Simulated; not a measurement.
C

The calculation's input:

```
crystal:
  lattice:
    - [2.4610018565, 0.0, 0.0]
    - [-1.2305009282, 2.1312901264, 0.0]
    - [0.0, 0.0, 7.3714388606]
  atoms:
    - { symbol: C, position: [0.0, 0.0, 0.0025] }
    - { symbol: C, position: [0.0, 0.0, 0.5025] }
    - { symbol: C, position: [0.3333333333, 0.6666666667, 0.0025] }
    - { symbol: C, position: [0.6666666667, 0.3333333333, 0.5025] }
basis:
  ecutwfc: 520.0
kpoints:
  mp_grid: { grid: [21, 21, 8] }
hamiltonian:
  xc: pbe
  pseudopotentials: { kind: paw, paw: { folder: soft_1 } }
  dispersion: d3bj
scf:
  occupations: { method: gaussian, width: 0.15 }
output:
  forces: true
  stress: true
  eigenvalues: true
  write_density: true
  write_potential: true
  elf: true
  volumetric_format: npy
```

Launched as:

```sh
dft run input.yaml --threads 2 --pin off --max-ram 4096MiB --backend cpu --events-out ev --progress --plain --runs-dir out
```

Below, planes, directions and counts refer to the conventional cell (a = 2.46 Å, b = 2.46 Å, c = 7.37 Å, α = 90.00°, β = 90.00°, γ = 120.00°).

Space group P6₃/mmc; a point of a scan over the structure, not its minimum; PAW files of the earlier set (soft_1).

Computed with DFT PBE+D3(BJ), scalar-relativistic, plane waves, PAW.

The density is the valence pseudo-density of a PAW calculation; it isn't the true density close to the nuclei.

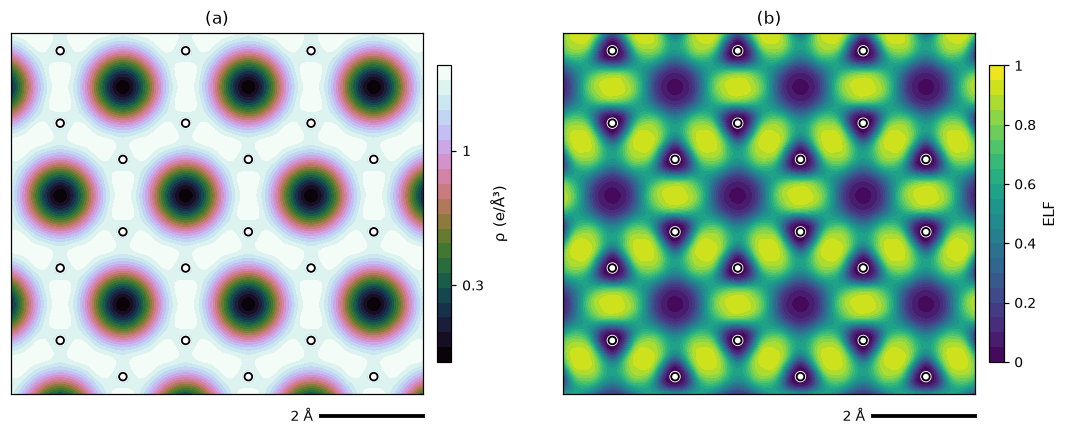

Figure 1. (a) valence electron density; (b) ELF on the (001) plane of the conventional cell. Circles mark the nuclei in the plane (C).

Q: What do the fields say about this system?

A: The plane passes through C nuclei.
C–C (1.42 Å): ρ at the midpoint is about 2 e/Å³; the ELF peaks at about 0.95 between the atoms.
Between the atoms the lowest density in this plane is 0.15 e/Å³.

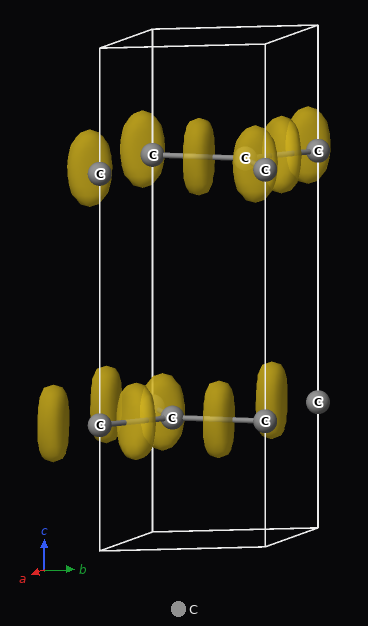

Figure 2. Isosurface of the electron localisation function at 0.85 (yellow), seen slightly off an axis. Only the valence region is drawn (cores and ρ < 0.01 e/Å³ removed). Sticks mark near contacts.

Q: What do the ELF domains correspond to?

A: At this value the surface marks out six regions between bonded C–C atoms, counted in one cell of 4 atoms. Any copies at cell faces, edges or corners count once.

Q: Does the calculation give a band gap?

A: It is gapless in this calculation (a metal or semimetal).

The PBE+D3(BJ) single point behind this (4 atoms in its input) took 7.5 s (wall time) on 2 threads of Arm Neoverse V1, with a peak memory of 0.4 GiB. The host was shared, so the time is rough. The program was a development build.
